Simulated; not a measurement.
# Which band structure is which?

GaP and InP in one structure type (P6₃mc), both calculated with the LDA functional. They differ in one element alone, Ga and In, which stand in one column of the periodic table. Each panel has its zero at its own valence-band top.

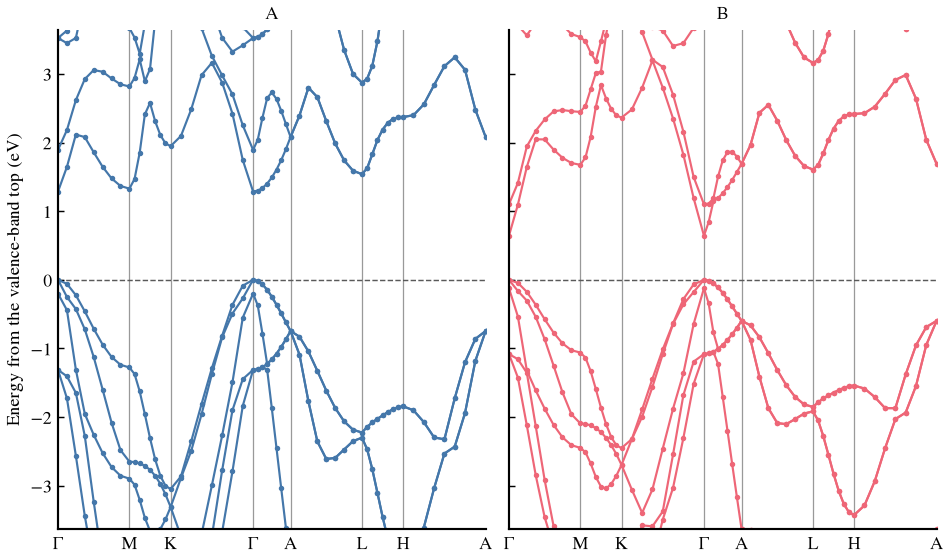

**Which panel shows which compound? The gap falls down the column in these runs.**

A is GaP and B is InP.

| compound | a (Å) | gap on the path (eV) | kind | valence top | conduction bottom |
| --- | --- | --- | --- | --- | --- |
| GaP | 3.80 | 1.29 | direct | Γ | Γ |
| InP | 4.11 | 0.64 | direct | Γ | Γ |

Both gaps are direct on this path. Spin–orbit coupling is left out, which matters most for the heaviest of them.

Wall times of the underlying runs (LDA, 4 atoms, cutoff 420 eV), on shared hosts:

| run | formula | k-mesh | dense mesh | hardware | wall time |
| --- | --- | --- | --- | --- | --- |
| cell relaxation | GaP | 9×9×4 | – | 2 threads of Arm Neoverse V2 | 7.2 s |
| SCF, dense-mesh levels and bands, from a saved state | GaP | 9×9×4 | 18×18×10 | 2 threads of Arm Neoverse V2 | 24 s |
| cell relaxation | InP | 12×12×6 | – | 2 threads of AMD EPYC 7B13 (Zen 3) | 13 s |
| SCF, dense-mesh levels and bands, from a saved state | InP | 12×12×6 | 18×18×10 | 2 threads of AMD EPYC 7B13 (Zen 3) | 24 s |
